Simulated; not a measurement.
# Atomic motion in the optical modes of Sr₂NH

Sr₂NH (space group R3̄m, No. 166); a = 3.766 Å and c = 18.730 Å. Drawn is one of the zone-centre modes. The arrows give direction and relative size of each atom's displacement. Modes computed with PBEsol by linear response (a plane-wave cutoff of 420 eV and 9 × 9 × 9 k-points), at the computed lattice constants.

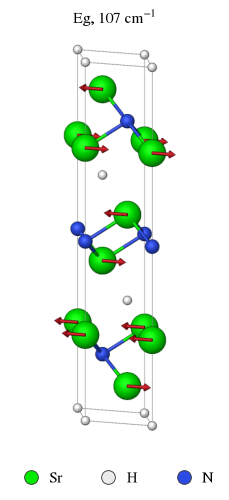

The Eg mode at 107 cm⁻¹ is twofold, so the motion can also point elsewhere; in it only Sr atoms move. It absorbs no infrared light.

The run says nothing on whether this crystal structure is the stable one.

The run (DFPT phonons, PBEsol, Sr2HN, 4 atoms, k-mesh 9×9×9, cutoff 420 eV) took 3.2 min on 2 threads of Arm Neoverse V2, shared host.
